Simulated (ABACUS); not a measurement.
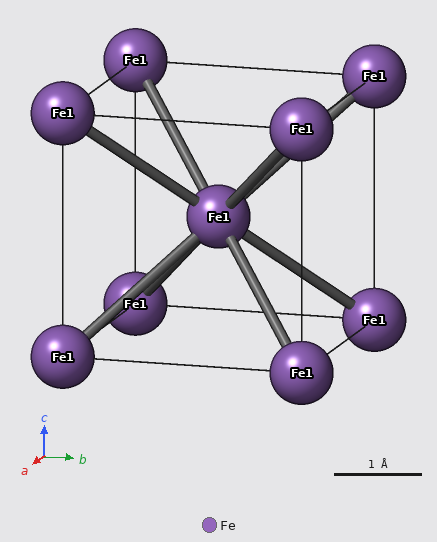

Fig. 1: The input geometry (ball-and-stick view of the cell 2 times as large as that of the calculation, set on its symmetry axes, seen slightly off an axis; atoms are numbered from 1 in the order of the input). Near neighbours in the crystal (not all of them lie inside the picture): Fe has 8 Fe at 2.50 Å.

# Band-structure run of Fe

System: Fe (1 atom in the cell).
Method: Kohn-Sham DFT of a periodic cell, TPSS, SG15 ONCV 1.2 PBE, spin-polarised (ABACUS 3.10.1).

The structure derives from an entry of the Crystallography Open Database. It belongs to a series of runs on one base structure; here: bands on the converged density.

## Input file
```
INPUT_PARAMETERS
suffix              Fe
calculation         nscf
basis_type          pw
pseudo_dir          ./
symmetry            -1
dft_functional      MGGA_X_TPSS+MGGA_C_TPSS
ecutwfc             104.0
pseudo_rcut         10
nspin               2
nbands              20
ks_solver           dav
smearing_method     fd
smearing_sigma      0.00367493
scf_thr             1e-08
scf_nmax            100
mixing_type         broyden
mixing_beta         0.4
mixing_tau          1
init_chg            file
pw_diag_thr         1e-07
out_band            1
kpar                4
```

## File STRU
```
ATOMIC_SPECIES
Fe 55.8450 Fe_ONCV_PBE-1.2.upf

LATTICE_CONSTANT
1.8897261246

LATTICE_VECTORS
-1.4430000000 1.4430000000 1.4430000000
1.4430000000 -1.4430000000 1.4430000000
1.4430000000 1.4430000000 -1.4430000000

ATOMIC_POSITIONS
Direct

Fe
0.0
1
0.0000000000 0.0000000000 0.0000000000 1 1 1 mag 3
```

## File KPT
```
K_POINTS
8
Line
0.00000000 0.00000000 0.00000000 10 // G
0.50000000 -0.50000000 0.50000000 10 // H
0.00000000 0.00000000 0.50000000 10 // N
0.00000000 0.00000000 0.00000000 10 // G
0.25000000 0.25000000 0.25000000 10 // P
0.50000000 -0.50000000 0.50000000 1 // H
0.25000000 0.25000000 0.25000000 10 // P
0.00000000 0.00000000 0.50000000 1 // N
```

Hardware: 4 threads of Intel Xeon (Sapphire Rapids), 16 GiB of memory available, shared host.

Launch command:
```bash
OMP_NUM_THREADS=1 mpirun -np 4 abacus > log
```

## Log
```
ABACUS v3.10.1

               Atomic-orbital Based Ab-initio Computation at UStc

 ------------------------------------------------------------------------------------

 READING GENERAL INFORMATION
                           global_out_dir = OUT.Fe/
                           global_in_card = INPUT
                               pseudo_dir = ./
                              orbital_dir =
                                    DSIZE = 4
                                    GSIZE = 1

 READING UNITCELL INFORMATION
                                    ntype = 1
                  lattice constant (Bohr) = 1.88973
              lattice constant (Angstrom) = 1

 READING ATOM TYPE 1
                               atom label = Fe
                      L=0, number of zeta = 1
                      L=1, number of zeta = 1
                      L=2, number of zeta = 1
             number of atom for this type = 1
               magnetization of element 1 = 3

                        TOTAL ATOM NUMBER = 1
DIRECT COORDINATES
    atom                   x                   y                   z     mag                  vx                  vy                  vz
taud_Fe1            0.0000000000        0.0000000000        0.0000000000  3.0000        0.0000000000        0.0000000000        0.0000000000

                          Volume (Bohr^3) = 81.1065
                             Volume (A^3) = 12.0187

 Lattice vectors: (Cartesian coordinate: in unit of a_0)
               -1.443              +1.443              +1.443
               +1.443              -1.443              +1.443
               +1.443              +1.443              -1.443
 Reciprocal vectors: (Cartesian coordinate: in unit of 2 pi/a_0)
                   +0             +0.3465             +0.3465
              +0.3465                  +0             +0.3465
              +0.3465             +0.3465                  +0
 The esolver type has been set to : ksdft_pw

                PAO radial cut off (Bohr) = 10

 Read in pseudopotential file is Fe_ONCV_PBE-1.2.upf
                     pseudopotential type = NC
          exchange-correlation functional = PBE
                 nonlocal core correction = 0
                        valence electrons = 16
                                     lmax = 2
                           number of zeta = 0
                     number of projectors = 6
                           L of projector = 0
                           L of projector = 0
                           L of projector = 1
                           L of projector = 1
                           L of projector = 2
                           L of projector = 2
 XC functional updated to : MGGA_X_TPSS+MGGA_C_TPSS
          exchange-correlation functional = MGGA_X_TPSS+MGGA_C_TPSS
     initial pseudo atomic orbital number = 0
 The readin total magnetization is 3

 SETUP THE ELECTRONS NUMBER
            electron number of element Fe = 16
      total electron number of element Fe = 16
            AUTOSET number of electrons:  = 16
                           occupied bands = 8
                                   NBANDS = 20
                                   NLOCAL = 9

%%%%%%%%%%%%%%%%%%%%%%%%%%%%%%%%%%%%%%%%%%%%%%%%%%%%%%%%%%%%%%%%%%%%%%%%%%%%%%%%%%%%%%%%%%%%%%%%%%%%%%%%%%
 Warning: the number of valence electrons in pseudopotential > 8 for Fe: [Ar] 3d6 4s2
 Pseudopotentials with additional electrons can yield (more) accurate outcomes, but may be less efficient.
 If you're confident that your chosen pseudopotential is appropriate, you can safely ignore this warning.
%%%%%%%%%%%%%%%%%%%%%%%%%%%%%%%%%%%%%%%%%%%%%%%%%%%%%%%%%%%%%%%%%%%%%%%%%%%%%%%%%%%%%%%%%%%%%%%%%%%%%%%%%%

 SETUP THE PLANE WAVE BASIS
 energy cutoff for charge/potential (unit:Ry) = 416
            fft grid for charge/potential = [ 32, 32, 32 ]
                        fft grid division = [ 1, 1, 1 ]
        big fft grid for charge/potential = [ 32, 32, 32 ]
                                     nbxx = 32768
                                     nrxx = 32768

 SETUP PLANE WAVES FOR CHARGE/POTENTIAL
                    number of plane waves = 11537
                         number of sticks = 693

 PARALLEL PW FOR CHARGE/POTENTIAL
     PROC   COLUMNS(POT)             PW
        1            693          11537
 --------------- sum -------------------
        1            693          11537
                            number of |g| = 146
                                  max |g| = 37.4595
                                  min |g| = 0

----------- Double Check Mixing Parameters Begin ------------
mixing_type: broyden
mixing_beta: 0.4
mixing_gg0: 1
mixing_gg0_min: 0.1
mixing_beta_mag: 1.6
mixing_gg0_mag: 0
mixing_ndim: 8
----------- Double Check Mixing Parameters End ------------

 SETUP K-POINTS
                                    nspin = 2
                                   nkstot = 62
K-POINTS DIRECT COORDINATES
 KPOINTS    DIRECT_X    DIRECT_Y    DIRECT_Z  WEIGHT
       1  0.00000000  0.00000000  0.00000000  1.0000
       2  0.05000000 -0.05000000  0.05000000  1.0000
       3  0.10000000 -0.10000000  0.10000000  1.0000
       4  0.15000000 -0.15000000  0.15000000  1.0000
       5  0.20000000 -0.20000000  0.20000000  1.0000
       6  0.25000000 -0.25000000  0.25000000  1.0000
       7  0.30000000 -0.30000000  0.30000000  1.0000
       8  0.35000000 -0.35000000  0.35000000  1.0000
       9  0.40000000 -0.40000000  0.40000000  1.0000
      10  0.45000000 -0.45000000  0.45000000  1.0000
      11  0.50000000 -0.50000000  0.50000000  1.0000
      12  0.45000000 -0.45000000  0.50000000  1.0000
      13  0.40000000 -0.40000000  0.50000000  1.0000
      14  0.35000000 -0.35000000  0.50000000  1.0000
      15  0.30000000 -0.30000000  0.50000000  1.0000
      16  0.25000000 -0.25000000  0.50000000  1.0000
      17  0.20000000 -0.20000000  0.50000000  1.0000
      18  0.15000000 -0.15000000  0.50000000  1.0000
      19  0.10000000 -0.10000000  0.50000000  1.0000
      20  0.05000000 -0.05000000  0.50000000  1.0000
      21  0.00000000  0.00000000  0.50000000  1.0000
      22  0.00000000  0.00000000  0.45000000  1.0000
      23  0.00000000  0.00000000  0.40000000  1.0000
      24  0.00000000  0.00000000  0.35000000  1.0000
      25  0.00000000  0.00000000  0.30000000  1.0000
      26  0.00000000  0.00000000  0.25000000  1.0000
      27  0.00000000  0.00000000  0.20000000  1.0000
      28  0.00000000  0.00000000  0.15000000  1.0000
      29  0.00000000  0.00000000  0.10000000  1.0000
      30  0.00000000  0.00000000  0.05000000  1.0000
[... 32 further k points ...]

           k-point number in this process = 16
       minimum distributed K point number = 15
                             nks(nspin=2) = 32
                          nkstot(nspin=2) = 124

[... K-POINTS CARTESIAN COORDINATES: 32 rows ...]

[... K-POINTS DIRECT COORDINATES: 32 rows ...]

 SETUP PLANE WAVES FOR WAVE FUNCTIONS
     energy cutoff for wavefunc (unit:Ry) = 104
              fft grid for wave functions = [ 32, 32, 32 ]
                    number of plane waves = 1985
                         number of sticks = 217

 PARALLEL PW FOR WAVE FUNCTIONS
     PROC   COLUMNS(POT)             PW
        1            217           1985
 --------------- sum -------------------
        1            217           1985

 SETUP NONLOCAL PSEUDOPOTENTIALS IN PLANE WAVE BASIS
 Fe non-local projectors:
 projector 1 L=0
 projector 2 L=0
 projector 3 L=1
 projector 4 L=1
 projector 5 L=2
 projector 6 L=2
      TOTAL NUMBER OF NONLOCAL PROJECTORS = 18

 Init Non-Local PseudoPotential table :
 Init Non-Local-Pseudopotential done.

                                     npwx = 1481

 -------------------------------------------
 NONSELF-CONSISTENT
 -------------------------------------------
                                 init_chg = file
 try to read charge from file
 Read in the charge density: OUT.Fe//Fe-CHARGE-DENSITY.restart
 try to read kinetic energy density from file
 Read in the kinetic energy density: OUT.Fe//Fe-TAU-DENSITY.restart

 PW ALGORITHM --------------- ION=   1  ELEC=   1--------------------------------
 k(1/124) Iter steps (avg)=12 threshold=1e-07
 k(2/124) Iter steps (avg)=11 threshold=1e-07
 k(3/124) Iter steps (avg)=11 threshold=1e-07
 k(4/124) Iter steps (avg)=11 threshold=1e-07
 k(5/124) Iter steps (avg)=12 threshold=1e-07
 k(6/124) Iter steps (avg)=20 threshold=1e-07
 k(7/124) Iter steps (avg)=26 threshold=1e-07
 k(8/124) Iter steps (avg)=27 threshold=1e-07
 k(9/124) Iter steps (avg)=19 threshold=1e-07
 k(10/124) Iter steps (avg)=18 threshold=1e-07
 k(11/124) Iter steps (avg)=14 threshold=1e-07
 k(12/124) Iter steps (avg)=18 threshold=1e-07
 k(13/124) Iter steps (avg)=18 threshold=1e-07
 k(14/124) Iter steps (avg)=13 threshold=1e-07
 k(15/124) Iter steps (avg)=17 threshold=1e-07
 k(16/124) Iter steps (avg)=19 threshold=1e-07
 k(17/124) Iter steps (avg)=12 threshold=1e-07
 k(18/124) Iter steps (avg)=11 threshold=1e-07
 k(19/124) Iter steps (avg)=11 threshold=1e-07
 k(20/124) Iter steps (avg)=12 threshold=1e-07
 k(21/124) Iter steps (avg)=12 threshold=1e-07
 k(22/124) Iter steps (avg)=19 threshold=1e-07
 k(23/124) Iter steps (avg)=26 threshold=1e-07
 k(24/124) Iter steps (avg)=25 threshold=1e-07
 k(25/124) Iter steps (avg)=14 threshold=1e-07
 k(26/124) Iter steps (avg)=19 threshold=1e-07
 k(27/124) Iter steps (avg)=15 threshold=1e-07
 k(28/124) Iter steps (avg)=15 threshold=1e-07
 k(29/124) Iter steps (avg)=17 threshold=1e-07
 k(30/124) Iter steps (avg)=18 threshold=1e-07
 k(31/124) Iter steps (avg)=18 threshold=1e-07
 k(32/124) Iter steps (avg)=21 threshold=1e-07
[... levels at 32 k points of this process ...]

          total magnetism (Bohr mag/cell) = 2.58499
       absolute magnetism (Bohr mag/cell) = 2.78543
                        nelec for spin up = 9.29250
                      nelec for spin down = 6.70750

 Density error is 0.00000000000
                          Error Threshold = 1.00000000000e-07
----------------------------------------------------------
     Energy           Rydberg                 eV
----------------------------------------------------------
 E_KohnSham     -236.6344786729      -3219.5772532107
 E_KS(sigma->0) -236.6340050030      -3219.5708086011
 E_Harris       -236.6344786729      -3219.5772532107
 E_band         -16.6119426943       -226.0170754922
 E_one_elec     -97.9459418572       -1332.6229052341
 E_Hartree      57.1536417192        777.6151888316
 E_xc           -25.0149498003       -340.3458524676
 E_Ewald        -170.8262813949      -2324.2107951214
 E_entropy(-TS) -0.0009473398        -0.0128892193
 E_descf        0.0000000000         0.0000000000
 E_exx          0.0000000000         0.0000000000
 E_Fermi        1.3311930792         18.1118110158
----------------------------------------------------------

 charge density convergence is achieved
 final etot is -3219.5772532 eV
 EFERMI = 18.111811016 eV

 STATE ENERGY(eV) AND OCCUPATIONS    NSPIN == 2
SPIN UP :
 1/16 kpoint (Cartesian) = 0.0000 0.0000 0.0000 (1481 pws)
       1       -70.6536      0.0161290
       2       -36.7192      0.0161290
       3       -36.7192      0.0161290
       4       -36.7192      0.0161290
       5        9.65031      0.0161290
       6        15.2642      0.0161290
       7        15.2642      0.0161290
       8        15.2642      0.0161290
       9        16.4264      0.0161290
      10        16.4264      0.0161290
      11        41.8732        0.00000
      12        41.8732        0.00000
      13        41.8732        0.00000
      14        46.7066        0.00000
      15        46.7066        0.00000
      16        48.7745        0.00000
      17        48.7745        0.00000
      18        48.7745        0.00000
      19        49.3071        0.00000
      20        49.3071        0.00000

 2/16 kpoint (Cartesian) = 0.0000 0.034650 0.0000 (1457 pws)
       1       -70.6505      0.0161290
       2       -36.7301      0.0161290
       3       -36.7249      0.0161290
       4       -36.7249      0.0161290
       5        9.84736      0.0161290
       6        15.2641      0.0161290
       7        15.2641      0.0161290
       8        15.3164      0.0161290
       9        16.3427      0.0161290
      10        16.4593      0.0161290
      11        40.6695        0.00000
      12        41.6493        0.00000
      13        41.6493        0.00000
      14        45.1048        0.00000
      15        46.9023        0.00000
      16        46.9023        0.00000
      17        48.3662        0.00000
      18        48.8333        0.00000
      19        50.6734        0.00000
      20        51.8384        0.00000

 3/16 kpoint (Cartesian) = 0.0000 0.069300 0.0000 (1453 pws)
       1       -70.6416      0.0161290
       2       -36.7604      0.0161290
       3       -36.7415      0.0161290
       4       -36.7415      0.0161290
       5        10.4206      0.0161290
       6        15.2753      0.0161290
       7        15.2753      0.0161290
       8        15.4686      0.0161290
       9        16.0986      0.0161290
      10        16.5548      0.0161290
      11        38.7423        0.00000
      12        40.5576        0.00000
      13        40.5576        0.00000
      14        42.6654        0.00000
      15        46.1695        0.00000
      16        46.1695        0.00000
      17        49.0157        0.00000
      18        51.6513        0.00000
      19        52.4857        0.00000
      20        54.9596        0.00000

 4/16 kpoint (Cartesian) = 0.0000 0.10395 0.0000 (1457 pws)
       1       -70.6281      0.0161290
       2       -36.8034      0.0161290
       3       -36.7676      0.0161290
       4       -36.7676      0.0161290
       5        11.3060      0.0161290
       6        15.3270      0.0161290
       7        15.3270      0.0161290
       8        15.7075      0.0161290
       9        15.7159      0.0161290
      10        16.7172      0.0161290
      11        37.0221        0.00000
      12        38.5862        0.00000
      13        38.5862        0.00000
      14        40.3478        0.00000
      15        46.8798        0.00000
      16        46.8798        0.00000
      17        49.3391        0.00000
      18        53.9754        0.00000
      19        55.6022        0.00000
      20        58.3567        0.00000

 5/16 kpoint (Cartesian) = 0.0000 0.13860 0.0000 (1449 pws)
       1       -70.6115      0.0161290
       2       -36.8504      0.0161290
       3       -36.8010      0.0161290
       4       -36.8010      0.0161290
       5        12.3508      0.0161290
       6        15.2315      0.0161290
       7        15.4549      0.0161290
       8        15.4549      0.0161290
       9        16.0117      0.0161290
      10        17.0188      0.0161290
      11        35.6390        0.00000
      12        36.3389        0.00000
      13        36.3389        0.00000
      14        38.3962        0.00000
      15        48.4095        0.00000
      16        48.4095        0.00000
      17        49.8299        0.00000
      18        54.7850        0.00000
      19        58.6875        0.00000
      20        60.0385        0.00000

 6/16 kpoint (Cartesian) = 0.0000 0.17325 0.0000 (1453 pws)
       1       -70.5939      0.0161290
       2       -36.8930      0.0161290
       3       -36.8386      0.0161290
       4       -36.8386      0.0161290
       5        13.2346      0.0161290
       6        14.6949      0.0161290
       7        15.6875      0.0161290
       8        15.6875      0.0161290
       9        16.3531      0.0161290
      10        17.7066      0.0161242
      11        34.1117        0.00000
      12        34.1117        0.00000
      13        34.5860        0.00000
      14        36.9219        0.00000
      15        50.4263        0.00000
      16        50.4263        0.00000
      17        50.5182        0.00000
      18        52.4020        0.00000
      19        57.7997        0.00000
      20        64.8978        0.00000

[... levels at 26 further k points ...]

 --------------------------------------------
 !FINAL_ETOT_IS -3219.577253210688 eV
 --------------------------------------------

 Output bands in file: OUT.Fe/BANDS_1.dat

 Output bands in file: OUT.Fe/BANDS_2.dat
```

## Standard output
```
ABACUS v3.10.1

               Atomic-orbital Based Ab-initio Computation at UStc

 dft_functional readin is: MGGA_X_TPSS+MGGA_C_TPSS
 dft_functional in pseudopot file is: PBE
 Please make sure this is what you need

%%%%%%%%%%%%%%%%%%%%%%%%%%%%%%%%%%%%%%%%%%%%%%%%%%%%%%%%%%%%%%%%%%%%%%%%%%%%%%%%%%%%%%%%%%%%%%%%%%%%%%%%%
 Warning: the number of valence electrons in pseudopotential > 8 for Fe: [Ar] 3d6 4s2
 Pseudopotentials with additional electrons can yield (more) accurate outcomes, but may be less efficient.
 If you're confident that your chosen pseudopotential is appropriate, you can safely ignore this warning.
%%%%%%%%%%%%%%%%%%%%%%%%%%%%%%%%%%%%%%%%%%%%%%%%%%%%%%%%%%%%%%%%%%%%%%%%%%%%%%%%%%%%%%%%%%%%%%%%%%%%%%%%%

 UNIFORM GRID DIM        : 32 * 32 * 32
 UNIFORM GRID DIM(BIG)   : 32 * 32 * 32
func,idMGGA_X_TPSS 202
func,idMGGA_C_TPSS 231
 ---------------------------------------------------------
 ---------------------------------------------------------
 SPIN    KPOINTS         PROCESSORS  THREADS
 2       124             4           4
 ---------------------------------------------------------
 Use plane wave basis
 ---------------------------------------------------------
 ELEMENT NATOM       XC
 Fe      1
 ---------------------------------------------------------
 Initial plane wave basis and FFT box
 ---------------------------------------------------------
 -------------------------------------------
 NONSELF-CONSISTENT :
 -------------------------------------------
 START CHARGE      : file
 ITER      TMAG       AMAG        ETOT/eV          EDIFF/eV         DRHO         DKIN     TIME/s
 DA1      2.58e+00   2.79e+00  -3.21957725e+03   0.00000000e+00   0.0000e+00   0.0000e+00   9.35
```

## Summary

- outcome: converged
- space group (tolerance 0.01 Å): Im-3m (229)
- electrons treated: 16
- Fermi energy of the self-consistent step: 17.805 eV
- net moment of the cell: 2.58 μB
- integrated absolute moment: 2.79 μB
- wall time: 9.8 s (CPU time 39 s)
- peak memory: 0.36 GiB
